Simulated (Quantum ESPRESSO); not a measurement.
# Angle-resolved view of monolayer BaBiClO2, part 5 of 11

How far below the vacuum do the levels of monolayer BaBiClO2 lie, and where along the normal do they sit?

Quantum ESPRESSO 7.5; DFT, PBEsol, plane waves, norm-conserving PseudoDojo pseudopotentials, scalar-relativistic (the session's first sound run).

So far. Step 2 (The crystal that the slab is cut from): The run ends at a pressure of -3.40 GPa, with forces up to 0.38 eV/Å.

## Step 6: Projected DOS and spectra (continued)

The intensity has structure finer than the step of the table below, so its rows give means over 2 eV, whole bins alone (the curve runs from -25.3 to 1.42 eV). Peaks (eV: height): Cl K-beta -1.7: 99.8; Cl K-beta, E along x -1.7: 105; Cl K-beta, E along y -1.7: 105; Cl K-beta, E along z -1.4: 98.4; Cl L2,3 -13.5: 99.6.

Shapes are the site's partial DOS without matrix elements, which overweights lines from ligand s bands. Intensity against emission energy less the core level's binding energy, zero at the valence-band maximum; means over each step; 7 of 9 lines; values in % of the unpolarised maximum:

```csv
emission energy less the core level's binding energy (eV),Cl K-beta,"Cl K-beta, E along x","Cl K-beta, E along y","Cl K-beta, E along z","Cl L2,3",O K,"O K, E along x"
-24,0.114,0.138,0.138,0.0664,0.102,0.164,0.161
-22,0.0653,0.0688,0.0688,0.0585,0.132,0.425,0.499
-20,0.0728,0.0749,0.0749,0.0686,0.224,0.0986,0.113
-18,0.0970,0.0981,0.0981,0.0947,0.490,0.146,0.169
-16,0.136,0.137,0.137,0.134,1.78,0.281,0.366
-14,0.208,0.201,0.201,0.222,44.0,0.181,0.188
-12,0.406,0.468,0.468,0.283,9.33,0.485,0.541
-10,1.39,1.71,1.71,0.741,4.28,5.29,6.11
-8,0.709,0.743,0.743,0.643,0.531,2.52,3.08
-6,1.29,1.32,1.32,1.23,0.201,1.06,1.16
-4,6.30,6.45,6.45,6.03,0.158,24.7,28.1
-2,65.7,67.4,67.4,62.3,0.341,60.6,53.6
0,17.2,14.7,14.7,22.1,0.101,49.5,48.2
```

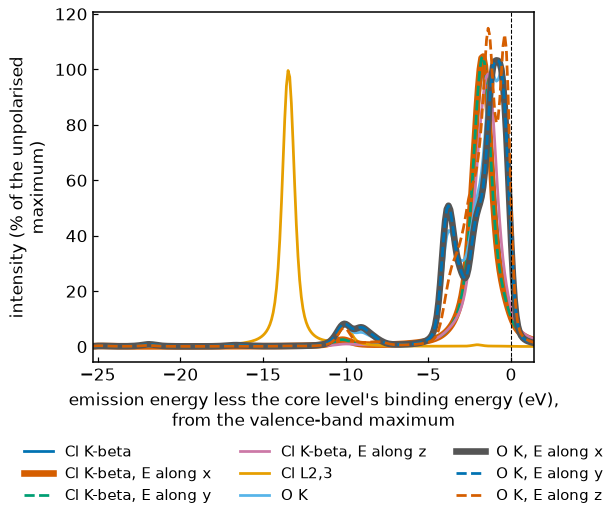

Intensity, plotted against emission energy less the core level's binding energy.

Sums over each group's atoms; left-over states aren't shared out by site. Site centres, by row:

```csv
group,element,shell,occupied states,centre of occupied part (eV),centre up to the window's top (eV)
layer 1,Cl,3s,1.92,-13.18,-12.94
layer 1,Cl,3p,5.78,-1.838,-1.799
layer 2,Ba,5s,1.934,-24.88,-24.88
layer 2,Ba,6s,0.3872,-9.559,-3.085
layer 2,Ba,5p,5.683,-10.23,-10.23
layer 3,O,2s,3.664,-15.5,-14.24
layer 3,O,2p,10.22,-2.224,-1.649
other layers,Bi,5d,9.993,-21.8,-21.79
other layers,Bi,6s,1.813,-8.915,-8.02
other layers,Bi,6p,1.917,-5.441,0.3609
```

Shapes are the site's partial DOS without matrix elements, which overweights lines from ligand s bands. Emission peaks, by row:

```csv
line,energy (eV),height (%)
Cl K-beta,-1.659,100
"Cl K-beta, E along x",-1.709,105
"Cl K-beta, E along y",-1.709,105
"Cl K-beta, E along z",-1.409,98.54
"Cl L2,3",-13.46,100
"Cl L2,3",-10.01,8.107
O K,-10.06,7.741
O K,-3.759,42.06
O K,-1.159,99.23
O K,-0.5094,100
"O K, E along x",-10.06,8.22
"O K, E along x",-9.059,6.962
"O K, E along x",-3.809,50.86
"O K, E along x",-0.8594,103.3
"O K, E along y",-10.06,8.22
"O K, E along y",-9.059,6.962
"O K, E along y",-3.809,50.87
"O K, E along y",-0.8594,103.3
"O K, E along z",-10.11,6.793
"O K, E along z",-1.359,115.1
"O K, E along z",-0.4094,112.6
```

The broadened DOS, unweighted empty DOS by E, zero at the valence-band maximum; read off at these points:

```csv
E (eV),"broadened DOS, unweighted empty DOS (states/eV/cell)"
0.00,0
0.50,0.00110
1.00,0.0779
1.50,0.427
1.77,0.566
2.00,0.473
2.50,0.250
3.00,1.05
3.50,1.81
3.87,3.05
4.00,2.94
4.50,1.43
5.00,2.18
5.50,3.30
```

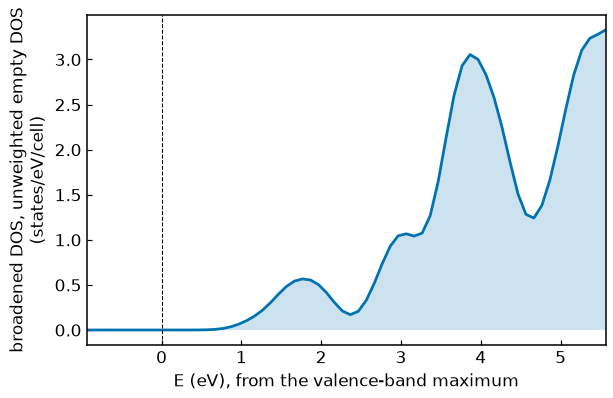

Broadened DOS, unweighted empty DOS against E.

Recipe: projected DOS times atomic cross section and asymmetry factor (unpolarised light, 54.7° from the beam), occupied states only, a Lorentzian width of 0.05 eV growing by 0.03 eV per eV of binding energy, and a resolution of 0.2 eV. Each atom is damped by exp[−depth/(λ cos θ)], θ = 30° from the normal, λ from the universal curve. Curves are cut 10 eV under the photon energy, above any shell that the free atom's threshold puts out of reach, or at the lower edge of the window: 9 eV at 21.2 eV, 25.3 eV at 150 eV, 25.3 eV at 400 eV, 25.3 eV at 1486.7 eV and 25.3 eV at 9251.7 eV. A star in tables and legends marks shells that hold the states left over by the projection (0.9 % of the filled ones), a stand-in for orbitals that the files don't project on. Matrix elements of the solid and inelastic losses aren't modelled, nor non-dipole terms, which matter above 3 keV.

How the area divides among the shells (%):

```csv
shell,21.2 eV,150 eV,400 eV,1486.7 eV,9251.7 eV
Cl 3s,0.0,7.1,8.2,4.7,3.5
Cl 3p,42.5,24.3,19.4,4.3,0.6
Ba 5s,0.0,2.5,4.1,3.8,8.3
Ba 5p,0.0,6.4,13.4,14.3,17.8
O 2s,0.0,15.3,16.0,5.7,2.2
O 2p,52.7,28.7,10.7,1.1,0.1
Bi 5d,0.0,14.6,26.1,63.2,59.0
Bi 6s,0.7,0.5,1.2,1.6,5.2
Bi 6p,4.0,0.4,0.7,1.1,3.0
```

## Step 7: Bands by layer

The bands are solved at chosen points on the fixed potential, and their plane-wave coefficients give each state's share by layer.

Input file bands.in:

```
&control
  calculation = 'bands'
  prefix = 'pes'
  outdir = './tmp'
  pseudo_dir = './pp'
  verbosity = 'high'
  tefield = .true.
  dipfield = .true.
/
&system
  ibrav = 0
  nat = 5
  ntyp = 4
  ecutwfc = 84.0
  ecutrho = 336.0
  occupations = 'smearing'
  nbnd = 30
  smearing = 'fd'
  degauss = 0.00147
  edir = 3
  emaxpos = 0.98
  eopreg = 0.04
  eamp = 0.0
/
&electrons
  conv_thr = 5e-09
  mixing_beta = 0.3
  electron_maxstep = 120
  mixing_mode = 'local-TF'
  diago_full_acc = .true.
/
ATOMIC_SPECIES
Cl 35.4500 Cl.upf
Ba 137.3270 Ba.upf
O 15.9990 O.upf
Bi 208.9804 Bi.upf
CELL_PARAMETERS angstrom
 4.096523760 0.000000000 0.000000000
 0.000000000 4.096523760 0.000000000
 0.000000000 0.000000000 19.255402680
ATOMIC_POSITIONS crystal
Cl -0.000000010 -0.000000020 0.591042410
Ba 0.500000000 0.500000000 0.530421640
O 0.500000000 0.000000010 0.441551590
O 0.000000010 0.500000010 0.441551600
Bi 0.000000000 0.000000000 0.398331830
K_POINTS crystal
48
 0.50000000 0.50000000 0.00000000 1
 0.47500000 0.47500000 0.00000000 1
 0.45000000 0.45000000 0.00000000 1
 0.42500000 0.42500000 0.00000000 1
 0.40000000 0.40000000 0.00000000 1
 0.37500000 0.37500000 0.00000000 1
 ! [... 40 more points ...]
 0.50000000 0.42857143 0.00000000 1
 0.50000000 0.46428571 0.00000000 1
```

Launch:

```sh
$ OMP_NUM_THREADS=1 mpirun -n 8 pw.x -nk 8 -in bands.in > bands.out
```

Log:

```text
[banner, memory and clock lines left out]
Program PWSCF v.7.5 starts

          URL

     Presently no symmetry can be used with electric field

     Atomic positions and unit cell read from directory:
     ./tmp/pes.save/

     G-vector sticks info

     bravais-lattice index     =            0
     lattice parameter (alat)  =       7.7413  a.u.
     unit-cell volume          =    2180.6209 (a.u.)^3
     number of atoms/cell      =            5
     number of atomic types    =            4
     number of electrons       =        44.00
     number of Kohn-Sham states=           30
     kinetic-energy cutoff     =      84.0000  Ry
     charge density cutoff     =     336.0000  Ry
     Exchange-correlation= PBESOL
                           (   1   4  10   8   0   0   0)

     celldm(1)=   7.741308  celldm(2)=   0.000000  celldm(3)=   0.000000
     celldm(4)=   0.000000  celldm(5)=   0.000000  celldm(6)=   0.000000

     crystal axes: (cart. coord. in units of alat)
               a(1) = (   1.000000   0.000000   0.000000 )
               a(2) = (   0.000000   1.000000   0.000000 )
               a(3) = (   0.000000   0.000000   4.700425 )

     reciprocal axes: (cart. coord. in units 2 pi/alat)
               b(1) = (  1.000000  0.000000  0.000000 )
               b(2) = (  0.000000  1.000000  0.000000 )
               b(3) = (  0.000000  0.000000  0.212747 )

     PseudoPot. # 1 for Cl read from file:
     ./pp/Cl.upf
     Pseudo is Norm-conserving + core correction, Zval =  7.0
     Generated using ONCVPSP code by D. R. Hamann
     Using radial grid of 1028 points,  6 beta functions with:
                l(1) =   0
                l(2) =   0
                l(3) =   1
                l(4) =   1
                l(5) =   2
                l(6) =   2

     PseudoPot. # 2 for Ba read from file:
     ./pp/Ba.upf
     Pseudo is Norm-conserving + core correction, Zval = 10.0
     Generated using ONCVPSP code by D. R. Hamann
     Using radial grid of 1936 points,  6 beta functions with:
                l(1) =   0
                l(2) =   0
                l(3) =   1
                l(4) =   1
                l(5) =   2
                l(6) =   2

     PseudoPot. # 3 for O  read from file:
     ./pp/O.upf
     Pseudo is Norm-conserving + core correction, Zval =  6.0
     Generated using ONCVPSP code by D. R. Hamann
     Using radial grid of  936 points,  5 beta functions with:
                l(1) =   0
                l(2) =   0
                l(3) =   1
                l(4) =   1
                l(5) =   2

     PseudoPot. # 4 for Bi read from file:
     ./pp/Bi.upf
     Pseudo is Norm-conserving + core correction, Zval = 15.0
     Generated using ONCVPSP code by D. R. Hamann
     Using radial grid of 1472 points,  6 beta functions with:
                l(1) =   0
                l(2) =   0
                l(3) =   1
                l(4) =   1
                l(5) =   2
                l(6) =   2

     atomic species   valence    mass     pseudopotential
     Cl                7.00    35.45000     Cl( 1.00)
     Ba               10.00   137.32700     Ba( 1.00)
     O                 6.00    15.99900     O ( 1.00)
     Bi               15.00   208.98040     Bi( 1.00)

     No symmetry found

                                    s                        frac. trans.

      isym =  1     identity

 cryst.   s( 1) = (     1          0          0      )
                  (     0          1          0      )
                  (     0          0          1      )

 cart.    s( 1) = (  1.0000000  0.0000000  0.0000000 )
                  (  0.0000000  1.0000000  0.0000000 )
                  (  0.0000000  0.0000000  1.0000000 )

   Cartesian axes

     site n.     atom                  positions (alat units)
         1        Cl     tau(   1) = (  -0.0000000  -0.0000000   2.7781505  )
         2        Ba     tau(   2) = (   0.5000000   0.5000000   2.4932071  )
         3        O      tau(   3) = (   0.5000000   0.0000000   2.0754801  )
         4        O      tau(   4) = (   0.0000000   0.5000000   2.0754802  )
         5        Bi     tau(   5) = (   0.0000000   0.0000000   1.8723289  )

   Crystallographic axes

     site n.     atom                  positions (cryst. coord.)
         1        Cl     tau(   1) = ( -0.0000000 -0.0000000  0.5910424  )
         2        Ba     tau(   2) = (  0.5000000  0.5000000  0.5304216  )
         3        O      tau(   3) = (  0.5000000  0.0000000  0.4415516  )
         4        O      tau(   4) = (  0.0000000  0.5000000  0.4415516  )
         5        Bi     tau(   5) = (  0.0000000  0.0000000  0.3983318  )

     number of k points=    48  Fermi-Dirac smearing, width (Ry)=  0.0015
                       cart. coord. in units 2pi/alat
        k(    1) = (   0.5000000   0.5000000   0.0000000), wk =   0.0416667
        k(    2) = (   0.4750000   0.4750000   0.0000000), wk =   0.0416667
        k(    3) = (   0.4500000   0.4500000   0.0000000), wk =   0.0416667
        k(    4) = (   0.4250000   0.4250000   0.0000000), wk =   0.0416667
        k(    5) = (   0.4000000   0.4000000   0.0000000), wk =   0.0416667
        k(    6) = (   0.3750000   0.3750000   0.0000000), wk =   0.0416667
        k(    7) = (   0.3500000   0.3500000   0.0000000), wk =   0.0416667
        k(    8) = (   0.3250000   0.3250000   0.0000000), wk =   0.0416667
        k(    9) = (   0.3000000   0.3000000   0.0000000), wk =   0.0416667
        k(   10) = (   0.2750000   0.2750000   0.0000000), wk =   0.0416667
        k(   11) = (   0.2500000   0.2500000   0.0000000), wk =   0.0416667
        k(   12) = (   0.2250000   0.2250000   0.0000000), wk =   0.0416667
        k(   13) = (   0.2000000   0.2000000   0.0000000), wk =   0.0416667
        k(   14) = (   0.1750000   0.1750000   0.0000000), wk =   0.0416667
        k(   15) = (   0.1500000   0.1500000   0.0000000), wk =   0.0416667
        k(   16) = (   0.1250000   0.1250000   0.0000000), wk =   0.0416667
[...]
cryst. coord.
[...]
k(   41) = (   0.5000000   0.2142857   0.0000000), wk =   0.0416667
        k(   42) = (   0.5000000   0.2500000   0.0000000), wk =   0.0416667
        k(   43) = (   0.5000000   0.2857143   0.0000000), wk =   0.0416667
        k(   44) = (   0.5000000   0.3214286   0.0000000), wk =   0.0416667
        k(   45) = (   0.5000000   0.3571429   0.0000000), wk =   0.0416667
        k(   46) = (   0.5000000   0.3928571   0.0000000), wk =   0.0416667
        k(   47) = (   0.5000000   0.4285714   0.0000000), wk =   0.0416667
        k(   48) = (   0.5000000   0.4642857   0.0000000), wk =   0.0416667

     Dense  grid:   226865 G-vectors     FFT dimensions: (  45,  45, 216)

     Dynamical RAM for                 wfc:      12.98 MB

     Dynamical RAM for     wfc (w. buffer):      12.98 MB

     Dynamical RAM for           str. fact:      13.85 MB

     Dynamical RAM for           local pot:       0.00 MB

     Dynamical RAM for          nlocal pot:      34.61 MB

     Dynamical RAM for                qrad:       5.89 MB

     Dynamical RAM for          rho,v,vnew:      20.40 MB

     Dynamical RAM for           G-vectors:      14.71 MB

     Dynamical RAM for          h,s,v(r/c):       0.16 MB

     Dynamical RAM for          <psi|beta>:       0.04 MB

     Dynamical RAM for                 psi:      25.96 MB

     Dynamical RAM for                hpsi:      25.96 MB

     Dynamical RAM for      wfcinit/wfcrot:      25.98 MB

     The potential is recalculated from file :
     ./tmp/pes.save/charge-density

     Adding external electric field

     Computed dipole along edir(3) :
        Elec. dipole         -0.2670 Ry au,         -0.6785 Debye
        Ion. dipole          -0.2694 Ry au,         -0.6848 Debye
        Dipole               -0.4286 Ry au,         -1.0893 Debye
        Dipole field         -0.0025 Ry au,

        Potential amp.        0.1725 Ry
        Total length         34.9319 bohr

     Starting wfcs are   26 randomized atomic wfcs +    4 random wfcs

     Band Structure Calculation
     Davidson diagonalization with overlap

     Computing kpt #:     1  of     6 on this pool

     Computing kpt #:     2  of     6 on this pool

     Computing kpt #:     3  of     6 on this pool

     Computing kpt #:     4  of     6 on this pool

     Computing kpt #:     5  of     6 on this pool

     Computing kpt #:     6  of     6 on this pool

     ethr =  1.14E-11,  avg # of iterations = 66.4

     End of band structure calculation

          k = 0.5000 0.5000 0.0000 ( 28280 PWs)   bands (ev):

   -26.0531 -23.2371 -23.2371 -23.1661 -23.0528 -23.0107 -17.4712 -17.4710
   -14.5182 -11.8545 -11.6223 -11.6223 -11.4500  -3.5594  -3.4409  -3.4408
    -3.2754  -2.8399  -2.8399  -2.4027  -2.1530  -1.2319   2.8007   2.8007
     4.2735   5.5676   5.5720   6.0379   6.6458   6.6458

          k = 0.4750 0.4750 0.0000 ( 28300 PWs)   bands (ev):

   -26.0539 -23.2371 -23.2368 -23.1663 -23.0540 -23.0105 -17.4807 -17.4654
   -14.5220 -11.8403 -11.6199 -11.6162 -11.4413  -3.6800  -3.4408  -3.3699
    -3.2212  -2.8593  -2.8470  -2.3861  -2.1636  -1.2400   2.7871   2.8188
     4.2378   5.5508   5.5849   6.0142   6.6454   6.6565

          k = 0.4500 0.4500 0.0000 ( 28314 PWs)   bands (ev):

   -26.0562 -23.2371 -23.2361 -23.1667 -23.0576 -23.0101 -17.5090 -17.4486
   -14.5328 -11.7983 -11.6128 -11.5991 -11.4146  -3.8484  -3.4419  -3.3381
    -3.0763  -2.9039  -2.8683  -2.3450  -2.1941  -1.2628   2.7487   2.8714
     4.1297   5.4980   5.6369   5.9495   6.5663   6.6877

          k = 0.4250 0.4250 0.0000 ( 28336 PWs)   bands (ev):

   -26.0599 -23.2373 -23.2349 -23.1674 -23.0634 -23.0094 -17.5544 -17.4209
   -14.5501 -11.7318 -11.6012 -11.5738 -11.3677  -4.0155  -3.4480  -3.3256
    -2.9905  -2.9023  -2.8793  -2.2926  -2.2401  -1.2967   2.6916   2.9544
     3.9538   5.4230   5.7220   5.8534   6.3568   6.7362

          k = 0.4000 0.4000 0.0000 ( 28314 PWs)   bands (ev):

   -26.0650 -23.2375 -23.2334 -23.1683 -23.0712 -23.0084 -17.6143 -17.3828
   -14.5722 -11.6476 -11.5856 -11.5422 -11.2980  -4.1766  -3.4671  -3.3215
    -3.0278  -2.9443  -2.7328  -2.2950  -2.2338  -1.3375   2.6224   3.0618
     3.7264   5.3266   5.7134   5.8075   6.1986   6.7939

          k = 0.3750 0.3750 0.0000 ( 28314 PWs)   bands (ev):

   -26.0714 -23.2380 -23.2316 -23.1694 -23.0806 -23.0072 -17.6858 -17.3352
[...]
3.4710   5.2118   5.5035   5.8270   6.2196   6.7531

          k = 0.3500 0.3500 0.0000 ( 28332 PWs)   bands (ev):

[...]
3.3243   5.0881   5.2548   5.8033   6.3390   6.6436

          k = 0.3250 0.3250 0.0000 ( 28326 PWs)   bands (ev):

[...]
3.4674   4.9492   5.0215   5.7719   6.4209   6.4637

          k = 0.3000 0.3000 0.0000 ( 28306 PWs)   bands (ev):

[...]
3.6108   4.7328   4.8900   5.7308   6.2305   6.2459

          k = 0.2750 0.2750 0.0000 ( 28286 PWs)   bands (ev):

[...]
3.7485   4.5076   4.8037   5.6709   5.9254   6.0384

          k = 0.2500 0.2500 0.0000 ( 28300 PWs)   bands (ev):

[...]
3.8732   4.3029   4.7393   5.5849   5.6376   5.8484

          k = 0.2250 0.2250 0.0000 ( 28324 PWs)   bands (ev):

[...]
3.9746   4.1264   4.6923   5.3829   5.4726   5.6833

          k = 0.2000 0.2000 0.0000 ( 28342 PWs)   bands (ev):

[...]
3.9865   4.0377   4.6560   5.1785   5.3453   5.5458

          k = 0.1750 0.1750 0.0000 ( 28358 PWs)   bands (ev):

[...]
3.8956   4.0465   4.6209   5.0411   5.2186   5.4385

          k = 0.1500 0.1500 0.0000 ( 28350 PWs)   bands (ev):

[...]
3.8701   3.9974   4.5764   4.9743   5.1039   5.3662

          k = 0.1250 0.1250 0.0000 ( 28352 PWs)   bands (ev):

[...]
3.9100   3.9177   4.5178   4.9585   5.0090   5.3293

[...]
k = 0.5000 0.2143 0.0000 ( 28352 PWs)   bands (ev):

[...]
3.9607   4.9595   5.3077   5.4364   5.6200   6.4368

          k = 0.5000 0.2500 0.0000 ( 28326 PWs)   bands (ev):

[...]
3.8018   5.1178   5.3384   5.5218   5.7641   6.5342

          k = 0.5000 0.2857 0.0000 ( 28338 PWs)   bands (ev):

[...]
3.7157   5.2842   5.3675   5.6082   5.9302   6.6000

          k = 0.5000 0.3214 0.0000 ( 28354 PWs)   bands (ev):

[...]
3.7393   5.3987   5.4449   5.6865   6.1157   6.6006

          k = 0.5000 0.3571 0.0000 ( 28320 PWs)   bands (ev):

[...]
3.8532   5.4342   5.5708   5.7579   6.3170   6.5737

          k = 0.5000 0.3929 0.0000 ( 28336 PWs)   bands (ev):

[...]
-14.5511 -11.7378 -11.6250 -11.5204 -11.3855  -3.9915  -3.5885  -3.1177
    -3.0258  -2.9419  -2.9024  -2.3198  -2.2084  -1.3077   2.7272   2.9117
     4.0011   5.4750   5.6174   5.8488   6.5246   6.5743

          k = 0.5000 0.4286 0.0000 ( 28336 PWs)   bands (ev):

   -26.0562 -23.2370 -23.2363 -23.1667 -23.0576 -23.0101 -17.4903 -17.4679
   -14.5332 -11.7989 -11.6260 -11.5790 -11.4184  -3.8348  -3.5328  -3.1696
    -3.1666  -2.8948  -2.8813  -2.3449  -2.1922  -1.2655   2.7666   2.8523
     4.1399   5.5186   5.6036   5.9452   6.6032   6.6807

          k = 0.5000 0.4643 0.0000 ( 28292 PWs)   bands (ev):

   -26.0539 -23.2371 -23.2369 -23.1663 -23.0540 -23.0105 -17.4759 -17.4703
   -14.5220 -11.8401 -11.6238 -11.6118 -11.4415  -3.6764  -3.4739  -3.3245
    -3.2370  -2.8555  -2.8516  -2.3857  -2.1638  -1.2403   2.7919   2.8139
     4.2380   5.5563   5.5784   6.0135   6.6336   6.6707

     XML data file, pseudopotentials, collected wavefunctions

                                        0.00s GPU  (     398 calls)
```

The job ended after 1.8 min (8 MPI ranks of Arm Neoverse V1, shared host; 14 min of CPU time).

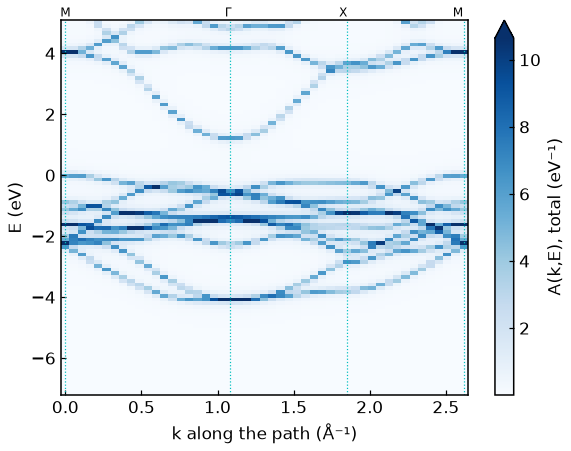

A(k,E), total over k along the path and E. Zero: valence-band maximum.

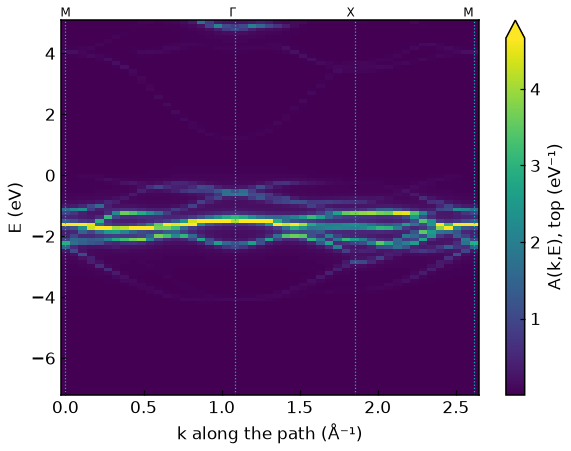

A(k,E), top over k along the path and E. Zero: valence-band maximum.

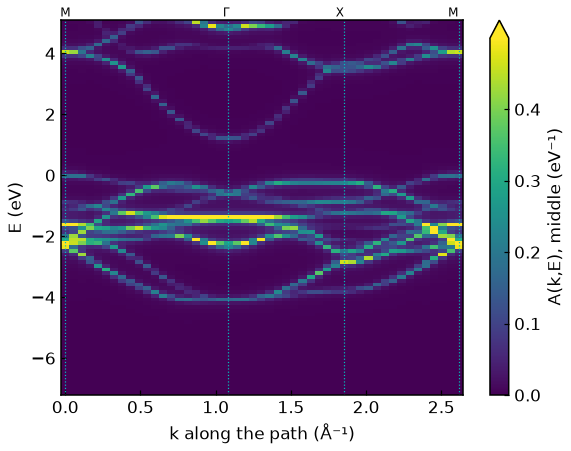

A(k,E), middle over k along the path and E. Zero: valence-band maximum.

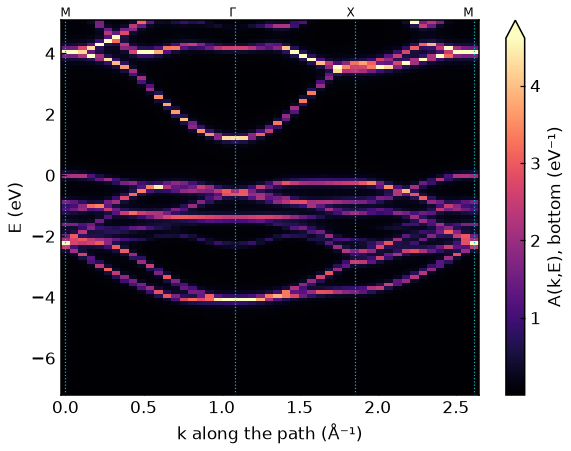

A(k,E), bottom over k along the path and E. Zero: valence-band maximum.

[end of part 5 of 11]

[Logs are printed without paths, hosts, clocks, repeated set-up lines and the standing remarks that a program may print on its own settings, such as how far it seeks lower states.]

[Hosts, paths, dates, database ids (printed as entryN), source tags and the programs' standing remarks are cut or masked in the printed files.]

[Maps of the electrostatic potential energy from the unnamed code leave out the sawtooth potential of an applied field or a dipole correction, so their vacuum need not be flat; work functions include it.]
